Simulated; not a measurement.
# Lu (P6_3/mmc): electron–phonon coupling and resistivity, part 2 of 3

Wanted: the electron–phonon coupling λ, α²F(ω) and the phonon-limited resistivity of Lu (P6_3/mmc), on meshes from cheap to dear.

DFT PBE, scalar-relativistic, plane waves, PAW.

So far. Step 3 (Relaxing cell and atoms): The largest force is now zero by symmetry and the largest stress component 0.0085 GPa. Step 4 (Tight relaxation): The largest force is now zero by symmetry and the largest stress component 0.0070 GPa, small enough for phonons. The relaxed cell has a = 3.505, c = 5.463 Å (conventional setting).

**5. Lattice stability: q 2×2×2, k 6×6×4**

Before any scattering is computed, the phonons show whether the structure is a minimum.

Contents of input.yaml:

```yaml
crystal:
  lattice:
    - [3.5047618546, 0.0, 0.0]
    - [-1.7523809273, 3.0352128003, 0.0]
    - [0.0, 0.0, 5.4630270079]
  atoms:
    - { symbol: Lu, position: [0.3333333333, 0.6666666667, 0.25] }
    - { symbol: Lu, position: [0.6666666667, 0.3333333333, 0.75] }
kpoints:
  mp_grid: { grid: [6, 6, 4] }
hamiltonian:
  xc: pbe
scf:
  occupations: { method: methfessel_paxton, width: 0.2 }
output:
  eigenvalues: true
phonons:
  method: dfpt
  qmesh: [2, 2, 2]
  temperatures: { t_max: 1000, t_step: 50 }
  qpath:
    path:
      - [[0.0, 0.0, 0.0], [0.5, 0.0, 0.0], [0.33333333, 0.33333333, 0.0], [0.0, 0.0, 0.0], [0.0, 0.0, 0.5], [0.5, 0.0, 0.5], [0.33333333, 0.33333333, 0.5], [0.0, 0.0, 0.5]]
      - [[0.5, 0.0, 0.5], [0.5, 0.0, 0.0]]
      - [[0.33333333, 0.33333333, 0.5], [0.33333333, 0.33333333, 0.0]]
    npoints: 10
```

Started as:

```bash
$ dft run input.yaml --threads 4 --pin off --max-ram 10240MiB --backend cpu --events-out ev --progress --plain --runs-dir out
```

Numbers of over 12 decimals in the logs are rounded to 6 here.

Log:

```text
[...]
Crystal: 2 atoms, lattice volume = 58.114 Å³
Basis set: ecut = 420 eV, 1105 PW (Γ), exchange–correlation on 48×48×80 points (8 copies of the dense FFT grid, shifted against one another)
Bands: 31, of which v1, the nominal top of the filled ones, is band 25 counted from 1 (24 counted from 0)
Symmetry: 24 space group operations
k-points: 21 of 144
[...]
SCF iter   1: F=—  HF=-29464.881761 eV  |F-HF|=—  |Δ(HF+E_count)|=         —  Δρ=2.20e-3  dr2=2.12e-3  ethr=1.77e-3  ⟨swp⟩=5.2  Hψ=2715  notcnv=0
[...]
SCF iter  10: F=-29464.874234 eV  HF=-29464.874234 eV  |F-HF|=7.28e-12  |Δ(HF+E_count)|=  5.09e-10  S|Δr|=    0.00e0  Δρ=1.04e-7  dr2=4.49e-12  ethr=1.00e-12  ⟨swp⟩=13.6  Hψ=5074  notcnv=0
SCF 1 converged in 10 iterations: F = -29464.874234 eV  dr2 = 4.49e-12
[...]
NSCF: frozen V_eff on 21 k-points
WARN: eigensolver did not converge in 4 slots of this pass, the one above among them; of largest residual over every band (k=8): 1 band(s) unlocked (lowest unlocked band 30, counted from 0; max residual 1.40e-2 eV among the unlocked bands, 1.40e-2 eV over every band); of lowest unlocked band (k=8): band 30
[...]
DFPT response loops at q = (0, 0, 0) (fractional): preconditioner auto → Kerker (q_TF=auto, 2.661 Å⁻¹) (partly filled bands, converged f_vac=0.000); β = 1.00, the filter's whole step (`scf.mixing.beta` (0.50) is not read by the response loops under this deck's `scf.mixing.preconditioner`; to damp them name `kerker` or `kerker_dos`, under which they read `scf.mixing.beta`, and type it under 1.00, their step now; both keys bind the ground state too); Broyden in place of MSR1
[...]
SCF converged after 10 iterations
Stability not checked: this state was not tested for a lower state beside it, because cold or Methfessel-Paxton smearing, or corrected tetrahedra, fill the levels in a way that the test cannot read (fill_not_monotonic; see scf.lower_state_search)
Free energy (F): -29464.874234 eV
[...]
Internal energy: -29464.879860 eV  (E = F + TS)
E sigma→0 (E₀):  -29464.875641 eV
Entropy (-TS):   0.005626 eV (2.813 meV/atom)
Fermi energy:    13.794686 eV
[...]
--- Band table (eV; the first three rows and the last of 21) ---
  k-point 0: bands = [... 21 lower, 8.9062, 8.9105, 11.3611, 14.4387, 15.9360, 15.9360, 16.3919, 16.6818, ... 2 higher]
  k-point 1: bands = [... 21 lower, 8.9068, 8.9099, 10.7822, 14.4107, 15.7588, 15.7588, 15.9264, 16.3171, ... 2 higher]
  k-point 2: bands = [... 21 lower, 8.9084, 9.3944, 9.3944, 14.9859, 14.9859, 15.8382, 15.8382, 15.8382, ... 2 higher]
  k-point 20: bands = [... 21 lower, 8.8874, 13.1641, 13.1641, 13.2852, 13.2852, 14.1160, 14.1160, 17.1521, ... 2 higher]
--- Phonons (Γ-DFPT): 2 representative perturbations + reference (Σ response iterations 6) ---
  ASR residual: 1.263e-4 → 0.000e0 eV/Å²; symmetrization residual: 1.683e-11 eV/Å²
  ASR residual per site (eV/Å²): 1.26e-4 1.26e-4
  Γ frequencies (cm⁻¹): 0.00 0.00 0.00 70.23 70.23 124.72
--- Phonons (arbitrary-q DFPT): 4 irreducible q on the 2×2×2 mesh ---
  q = [0.0000, 0.0000, 0.0000] (star 1, of the zone-centre solve; hermiticity 1.58e-13, symmetrization 3.36e-12): -0.00 0.00 0.00 70.23 70.23 124.72
  q = [0.0000, 0.0000, -0.5000] (star 1, 2 solved perturbations in 60 linear systems a pass and spin channel, the states on 39 of 144 k-point pairs; hermiticity 1.88e-11, symmetrization 9.47e-12): 52.02 52.02 52.02 52.02 87.30 87.30
  q = [0.0000, -0.5000, 0.0000] (star 3, 3 solved perturbations on 39 of 144 k-point pairs; hermiticity 1.27e-4, symmetrization 2.24e-4): 61.63 71.44 102.63 105.58 110.07 112.95
[...]
sum rule: each row above includes the acoustic sum rule's correction from the zone centre's row sums; it moved no ω² by more than (0.44 cm⁻¹)²
  mesh force constants: q→R imaginary residual 7.61e-18; ASR residual 1.263e-4 → 0.000e0 eV/Å²; symmetrization residual 2.665e-15 eV/Å²
  interpolated dispersion: 93 rows × 6 modes
  density of states and harmonic sums: on the 20×20×12 q-mesh, interpolated from the force constants of a 2×2×2 supercell (no non-analytic term)
  largest difference from the sums on the solved wave vectors: F 9.13e-2 eV, S 1.24e-4 and C_V 3.23e-5 eV/K
  zero-point energy: 0.031164 eV/cell   skipped modes (ω ≤ 0): 3   left out of the sums: 1.04e-4 of the cell's modes: C_V's classical limit lies that fraction below 3 k_B per atom; for a crystal, a wire or a layer, F and S can be off by more, and a phonons.interpolated_qmesh denser along its periods is the remedy for the sampling
```

The job ended after 24 s (4 threads of Arm Neoverse V1, shared host; peak memory 0.59 GiB).

The column dr2 measures how far the density is from self-consistency, as an energy; F and HF (Harris–Foulkes) agree once it is small.

This step gave:

```
zero point energy                                                              : 0.03116 eV/cell
share of imaginary modes in the plain interpolation between solved wavevectors : 0
highest frequency, solved or plainly interpolated                              : 124.7 cm⁻¹
Debye temperature (second moment)                                              : 160 K
```

Solved on the 2×2×2 mesh alone; all other wavevectors are interpolated. Phonon branches along the path, in cm⁻¹:

| point | branch 1 | branch 2 | branch 3 | branch 4 | branch 5 | branch 6 |
| --- | --- | --- | --- | --- | --- | --- |
| Γ | 0 | 0 | 0 | 70 | 70 | 125 |
| M | 62 | 71 | 103 | 106 | 110 | 113 |
| K | 90 | 95 | 95 | 101 | 101 | 112 |
| Γ | 0 | 0 | 0 | 70 | 70 | 125 |
| A | 52 | 52 | 52 | 52 | 87 | 87 |
| L | 75 | 75 | 81 | 81 | 105 | 105 |
| H | 72 | 72 | 95 | 95 | 101 | 101 |
| A | 52 | 52 | 52 | 52 | 87 | 87 |
| jump to L | 75 | 75 | 81 | 81 | 105 | 105 |
| M | 62 | 71 | 103 | 106 | 110 | 113 |
| jump to H | 72 | 72 | 95 | 95 | 101 | 101 |
| K | 90 | 95 | 95 | 101 | 101 | 112 |

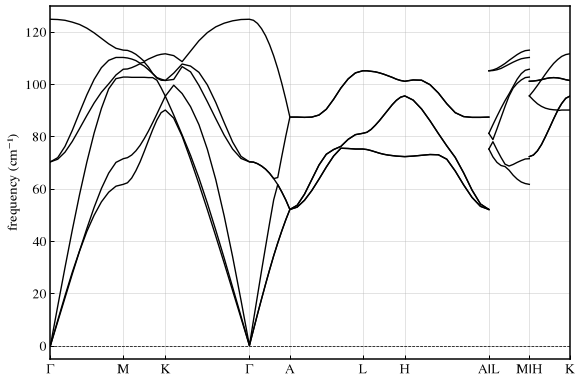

Phonon branches along the path.

Lowest modes at the softest wavevector of the mesh. Modes at q = (0.000, 0.000, 0.500):

| mode | frequency (cm⁻¹) |
| --- | --- |
| 1 | 52.0 |
| 2 | 52.0 |
| 3 | 52.0 |
| 4 | 52.0 |
| 5 | 87.3 |
| 6 | 87.3 |

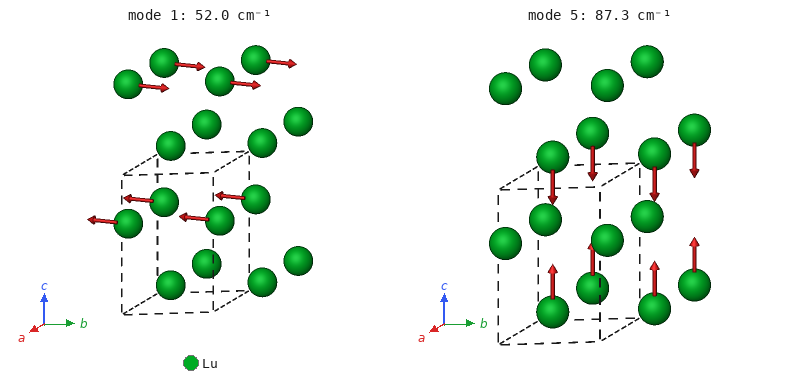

Displacement patterns of modes 1 and 5 at q = (0.000, 0.000, 0.500); arrows are exaggerated. 2×2×2 cells are drawn.

Among the solved wavevectors the lowest mode, translations apart, is 52 cm⁻¹, so these are real on this k mesh.

**6. Resistivity: q 2×2×2, k 6×6×4, scattering 8×8×8**

The cheapest meshes give a first estimate and the cost of a run.

input.yaml, as its differences from that of step 5:

```diff
@@ -26 +26,6 @@
     npoints: 10
+  electrical_resistivity:
+    mesh: [8, 8, 8]
+    temperatures: [20.0, 50.0, 80.0, 100.0, 150.0, 200.0, 273.0, 300.0, 400.0, 500.0, 600.0, 800.0]
+  superconductivity: { mesh: [8, 8, 8], eliashberg_equations: false }
+  electron_occupations: "off"
```

Log:

```text
[...]
Crystal: 2 atoms, lattice volume = 58.114 Å³
Basis set: ecut = 420 eV, 1105 PW (Γ), exchange–correlation on 48×48×80 points (8 copies of the dense FFT grid, shifted against one another)
Bands: 31, of which v1, the nominal top of the filled ones, is band 25 counted from 1 (24 counted from 0)
Symmetry: 24 space group operations
k-points: 21 of 144
[...]
SCF iter   1: F=—  HF=-29464.881761 eV  |F-HF|=—  |Δ(HF+E_count)|=         —  Δρ=2.20e-3  dr2=2.12e-3  ethr=1.77e-3  ⟨swp⟩=5.2  Hψ=2715  notcnv=0
[...]
SCF iter  10: F=-29464.874234 eV  HF=-29464.874234 eV  |F-HF|=7.28e-12  |Δ(HF+E_count)|=  5.09e-10  S|Δr|=    0.00e0  Δρ=1.04e-7  dr2=4.49e-12  ethr=1.00e-12  ⟨swp⟩=13.6  Hψ=5074  notcnv=0
SCF 1 converged in 10 iterations: F = -29464.874234 eV  dr2 = 4.49e-12
[...]
SCF iter   1: F=—  HF=-29464.881761 eV  |F-HF|=—  |Δ(HF+E_count)|=         —  Δρ=2.20e-3  dr2=2.12e-3  ethr=1.77e-3  ⟨swp⟩=5.2  Hψ=2715  notcnv=0
[...]
SCF iter  10: F=-29464.874234 eV  HF=-29464.874234 eV  |F-HF|=1.46e-11  |Δ(HF+E_count)|=  5.09e-10  S|Δr|=    0.00e0  Δρ=1.04e-7  dr2=4.49e-12  ethr=1.00e-12  ⟨swp⟩=5.8  Hψ=2897  notcnv=0
SCF 2 converged in 10 iterations: F = -29464.874234 eV  dr2 = 4.49e-12
[...]
SCF converged after 10 iterations
[...]
Free energy (F): -29464.874234 eV
[...]
Internal energy: -29464.879860 eV  (E = F + TS)
E sigma→0 (E₀):  -29464.875641 eV
Entropy (-TS):   0.005626 eV (2.813 meV/atom)
Fermi energy:    13.794686 eV
[...]
--- Band table (eV; the first three rows and the last of 21) ---
  k-point 0: bands = [... 21 lower, 8.9062, 8.9105, 11.3611, 14.4387, 15.9360, 15.9360, 16.3919, 16.6818, ... 2 higher]
  k-point 1: bands = [... 21 lower, 8.9068, 8.9099, 10.7822, 14.4107, 15.7588, 15.7588, 15.9264, 16.3171, ... 2 higher]
  k-point 2: bands = [... 21 lower, 8.9084, 9.3944, 9.3944, 14.9859, 14.9859, 15.8382, 15.8382, 15.8382, ... 2 higher]
  k-point 20: bands = [... 21 lower, 8.8874, 13.1641, 13.1641, 13.2852, 13.2852, 14.1160, 14.1160, 17.1521, ... 2 higher]
[...]
ASR residual: 1.170e-4 → 0.000e0 eV/Å²; symmetrization residual: 1.683e-11 eV/Å²
  ASR residual per site (eV/Å²): 1.17e-4 1.17e-4
  Γ frequencies (cm⁻¹): 0.00 0.00 0.00 70.23 70.23 124.72
--- Phonons (arbitrary-q DFPT): 4 irreducible q on the 2×2×2 mesh ---
[...]
interpolated dispersion: 93 rows × 6 modes
[...]
--- Electrical resistivity: potentials and phonons of a 2×2×2 supercell ---
  scattering by harmonic phonons alone, with no dipole-dipole term; scattering by other electrons, impurities, surfaces and spin disorder is left out, and so is spin–orbit coupling
  the resistivity is that of a variational response, whose dependence on the energy is improved iteratively
  at the Fermi level of each mesh (of a tensor a third of its trace):
           mesh   spin    states/(eV spin)  plasma energy (eV)         λ      λ_tr    ħω_log (meV)
          8×8×8                     1.7498              4.1813    0.4909    0.5470           9.636
          4×4×4                     1.8386              3.7647    0.4983    0.6036           9.806
  resistivity on the deck's mesh, µΩ·cm:
     T (K)       trace/3  mesh converged            xx            yy            zz    lowest order   relaxation time
     20.00     2.0217e-1              no     2.3956e-1     2.3956e-1     1.2740e-1       3.4176e-1         2.3174e-1
     50.00      3.8457e0              no      4.5310e0      4.5310e0      2.4749e0        4.3486e0          3.6911e0
     80.00      8.6513e0              no      1.0221e1      1.0221e1      5.5111e0        9.0926e0          8.0974e0
    100.00      1.1680e1              no      1.3808e1      1.3808e1      7.4234e0        1.2144e1          1.0892e1
    150.00      1.8874e1              no      2.2322e1      2.2322e1      1.1979e1        1.9515e1          1.7559e1
    200.00      2.5872e1              no      3.0598e1      3.0598e1      1.6420e1        2.6756e1          2.4053e1
    273.00      3.6077e1              no      4.2665e1      4.2665e1      2.2902e1        3.7392e1          3.3529e1
    300.00      3.9882e1              no      4.7164e1      4.7164e1      2.5317e1        4.1378e1          3.7060e1
    400.00      5.4165e1              no      6.4059e1      6.4059e1      3.4378e1        5.6428e1          5.0310e1
    500.00      6.8734e1              no      8.1291e1      8.1291e1      4.3619e1        7.1898e1          6.3797e1
    600.00      8.3523e1              no      9.8775e1      9.8775e1      5.3019e1        8.7706e1          7.7457e1
    800.00      1.1354e2              no      1.3419e2      1.3419e2      7.2246e1        1.2007e2          1.0504e2
  mean free path at 20 K (of a tensor a third of its trace): 635 nm by what each carries, 528 by the Fermi surface alone
  Hall coefficient in a weak field at 20 K (a third of the trace): -3.189e-11 m³/C (how far it moves between the two finest meshes is not known); by each state's relaxation time: -4.788e-11 m³/C; by a constant relaxation time: -3.504e-11 m³/C
[...]
the resistivity times a path that all electrons share, by the Fermi surface of the deck's mesh alone (a third of the trace): 1.080e-15 Ω·m²
  not converged in the mesh (λ; λ_tr; the resistivity at 20 K by 20.85 %; the resistivity at 50 K by 41.62 %; the resistivity at 80 K by 45.04 %; the resistivity at 100 K by 45.65 %; the resistivity at 150 K by 45.90 %; the resistivity at 200 K by 45.59 %; the resistivity at 273 K by 44.75 %; the resistivity at 300 K by 44.34 %; the resistivity at 400 K by 42.33 %; the resistivity at 500 K by 39.70 %; the resistivity [...]
  vibrations of 8 cells: unjudged by the run; compare a larger repeat
  the changes of the potential over all sites missed a rigid shift's by 0.00 % (the site terms' by 0.01 %)
  between the force constants' wavevectors the phonons are obtained by Fourier interpolation alone: phonons.electron_occupations is off
--- Superconductivity: potentials and phonons of a 2×2×2 supercell ---
  pairing by harmonic phonons, in the closed forms alone; spin fluctuations are left out, and so is spin–orbit coupling
           mesh         λ    ħω_log (meV)  μ* declared at (meV)
          8×8×8    0.4909           9.636               10.291
          4×4×4    0.4983           9.806               10.390
  λ by the species' shares of the modes' patterns: Lu 0.4909
  transition temperature on the deck's mesh (K), isotropic and anisotropic, restricted to the Fermi surface (FSR) and over the full bandwidth (FBW), and the last with the density of states resolved in a narrower window:
        μ*   McMillan   Allen–Dynes      iso. FSR      iso. FBW    aniso. FSR    aniso. FBW  narrow window
      0.08      1.687         1.724             -             -             -             -              -
      0.10      1.262         1.287             -             -             -             -              -
      0.12      0.902         0.919             -             -             -             -              -
      0.13      0.747         0.760             -             -             -             -              -
      0.14      0.609         0.620             -             -             -             -              -
      0.16      0.383         0.389             -             -             -             -              -
      0.20      0.110         0.112             -             -             -             -              -
  not judged without the Eliashberg equations: between neighbouring meshes, the two finest first, λ moves by 1.51 %
  vibrations of 8 cells: unjudged by the run; compare a larger repeat
[...]
```

It took 65 s on 4 threads; peak memory 0.79 GiB; 4 min of CPU time.

Numbers from this step:

| Item | Value |
| --- | --- |
| resistivity at 300 K | 39.88 μΩ cm, mean of the axes |
| coupling constant λ | 0.4909 |
| density of states at the Fermi level | 1.75 states/eV a spin and cell |
| log mean phonon energy ħω_log | 9.636 meV |
| transport coupling constant λ_tr | 0.5457, 0.5457, 0.5495 (xx, yy, zz) |
| Drude plasma energy | 3.686, 3.686, 5.028 eV (xx, yy, zz) |
| resistivity times mean free path | 13.05, 13.05, 6.295 × 10⁻¹⁶ Ω m² (xx, yy, zz) |
| second-moment phonon energy ħω₂ | 10.29 meV |
| coupling λ by branch | 0.106, 0.0958, 0.0744, 0.0755, 0.0796, 0.0601 (branches by rank of frequency) |

Some points of the scattering mesh along the symmetry lines, up to three branches each (those of largest λ), at most 39 rows; the frequencies are those of the scattering step, which can differ from the solved and plainly interpolated ones; single rows converge slowly. Mode couplings:

| q1 | q2 | q3 | branch | ħω (meV) | λ_q | half width (meV) |
| --- | --- | --- | --- | --- | --- | --- |
| 0.375 | 0 | 0 | 1 | 7.06 | 0.106 | 0.029 |
| 0.375 | 0 | 0 | 2 | 7.83 | 0.107 | 0.036 |
| 0.375 | 0 | 0 | 5 | 13.37 | 0.115 | 0.113 |
| 0.25 | 0.25 | 0 | 3 | 11.66 | 0.0802 | 0.06 |
| 0.25 | 0.25 | 0 | 4 | 13.23 | 0.111 | 0.106 |
| 0.25 | 0.25 | 0 | 5 | 13.27 | 0.117 | 0.114 |
| 0 | 0 | 0.375 | 1 | 5.15 | 0.0576 | 0.00841 |
| 0 | 0 | 0.375 | 2 | 5.15 | 0.0576 | 0.00841 |
| 0 | 0 | 0.375 | 5 | 8.47 | 0.103 | 0.0408 |
| 0.25 | 0 | 0.5 | 3 | 9.06 | 0.0778 | 0.0351 |
| 0.25 | 0 | 0.5 | 4 | 9.06 | 0.0778 | 0.0351 |
| 0.25 | 0 | 0.5 | 5 | 11.2 | 0.073 | 0.0504 |
| 0.375 | 0.25 | 0.5 | 1 | 8.98 | 0.148 | 0.0655 |
| 0.375 | 0.25 | 0.5 | 2 | 8.98 | 0.148 | 0.0655 |
| 0.375 | 0.25 | 0.5 | 5 | 12.67 | 0.0714 | 0.063 |
| 0.125 | 0.125 | 0.5 | 3 | 8.75 | 0.0688 | 0.0289 |
| 0.125 | 0.125 | 0.5 | 5 | 10.97 | 0.0701 | 0.0464 |
| 0.125 | 0.125 | 0.5 | 6 | 10.97 | 0.0701 | 0.0464 |
| 0.5 | 0 | 0.375 | 1 | 8.59 | 0.165 | 0.0669 |
| 0.5 | 0 | 0.375 | 3 | 10.53 | 0.118 | 0.0717 |
| 0.5 | 0 | 0.375 | 6 | 13.18 | 0.0993 | 0.0948 |
| 0.5 | 0 | 0 | 1 | 7.64 | 0.0945 | 0.0303 |
| 0.5 | 0 | 0 | 2 | 8.86 | 0.0924 | 0.0399 |
| 0.5 | 0 | 0 | 4 | 13.09 | 0.1 | 0.0945 |

Some states were left unconverged by the eigensolver. By its own test the run is not converged in the mesh. λ = 0.491 and 39.9 μΩ cm at 300 K. The run's own test puts 44 % between its two finest meshes on the component of the resistivity at 300 K that moves most, so it is not converged.

**7. Electron–phonon run: q 3×3×2, k 9×9×4, scattering 12×12×8**

The next rung changes the q mesh, which sets the reach of the force constants and couplings; the k mesh of the density and its response; the scattering mesh, which samples the Fermi surface; the phonon self-energy between the q points, now taken in.

input.yaml, the sections that differ from step 6:

```yaml
kpoints:
  mp_grid: { grid: [9, 9, 4] }
phonons:
  method: dfpt
  qmesh: [3, 3, 2]
  temperatures: { t_max: 1000, t_step: 50 }
  qpath:
    path:
      - [[0.0, 0.0, 0.0], [0.5, 0.0, 0.0], [0.33333333, 0.33333333, 0.0], [0.0, 0.0, 0.0], [0.0, 0.0, 0.5], [0.5, 0.0, 0.5], [0.33333333, 0.33333333, 0.5], [0.0, 0.0, 0.5]]
      - [[0.5, 0.0, 0.5], [0.5, 0.0, 0.0]]
      - [[0.33333333, 0.33333333, 0.5], [0.33333333, 0.33333333, 0.0]]
    npoints: 10
  electrical_resistivity:
    mesh: [12, 12, 8]
    temperatures: [20.0, 50.0, 80.0, 100.0, 150.0, 200.0, 273.0, 300.0, 400.0, 500.0, 600.0, 800.0]
  superconductivity: { mesh: [12, 12, 8] }
# crystal, hamiltonian, scf, output: as in step 6
```

Log:

```text
[...]
Crystal: 2 atoms, lattice volume = 58.114 Å³
Basis set: ecut = 420 eV, 1105 PW (Γ), exchange–correlation on 48×48×80 points (8 copies of the dense FFT grid, shifted against one another)
Bands: 31, of which v1, the nominal top of the filled ones, is band 25 counted from 1 (24 counted from 0)
Symmetry: 24 space group operations
k-points: 36 of 324
[...]
gaps at the Fermi level over the full bandwidth under μ* = 0.1, 0.416 K: 0.169 to 0.355 meV
[...]
not converged in the mesh (λ, the transition temperature): between neighbouring meshes, the two finest first, λ moves by 7.33 % and the anisotropic transition temperature over the full bandwidth at μ* = 0.13 by 27.01 %; converged means that the two finest part by at most 2.00 % and 5.00 %
  vibrations of 18 cells: unjudged by the run; compare a larger repeat
[...]
[key lines of the parts left out:]
SCF converged after 10 iterations
Free energy (F): -29464.863377 eV
Fermi energy:    13.759351 eV
```

Run time: 7 min. Hardware: 4 threads; peak memory 4.9 GiB; 27 min of CPU time.

Numbers from this step:

```
zero point energy                                 : 0.03084 eV/cell
highest frequency, solved or plainly interpolated : 122.8 cm⁻¹
Debye temperature (second moment)                 : 159 K
resistivity at 300 K                              : 48.45 μΩ cm, mean of the axes
coupling constant λ                               : 0.5342
density of states at the Fermi level              : 1.666 states/eV a spin and cell
log mean phonon energy ħω_log                     : 8.848 meV
transport coupling constant λ_tr                  : 0.6005, 0.6005, 0.607 (xx, yy, zz)
Drude plasma energy                               : 3.407, 3.407, 5.169 eV (xx, yy, zz)
resistivity times mean free path                  : 14.73, 14.73, 6.146 × 10⁻¹⁶ Ω m² (xx, yy, zz)
second-moment phonon energy ħω₂                   : 9.516 meV
coupling λ by branch                              : 0.135, 0.109, 0.0817, 0.081, 0.0758, 0.0518 (branches by rank of frequency)
```

By its own test the run is not converged in the mesh. λ = 0.534 and 48.5 μΩ cm at 300 K, against 0.491 and 39.9 in the run with q 2×2×2, k 6×6×4, scattering 8×8×8 (+8.8 % and +21.5 %). N(E_F) moves by -4.8 % and the coupling-weighted phonon energy by -7.5 %; λ goes as N/ω², which would give +11.3 % if the matrix elements stayed. The run's own test puts 37 % between its two finest meshes on the component of the resistivity at 300 K that moves most, more than that change.

[end of part 2 of 3]

[Logs are printed without paths, hosts, clocks, repeated set-up lines and the standing remarks that a program may print on its own settings, such as how far it seeks lower states.]

[Hosts, paths, dates, database ids (printed as entryN), source tags and the programs' standing remarks are cut or masked in the printed files.]
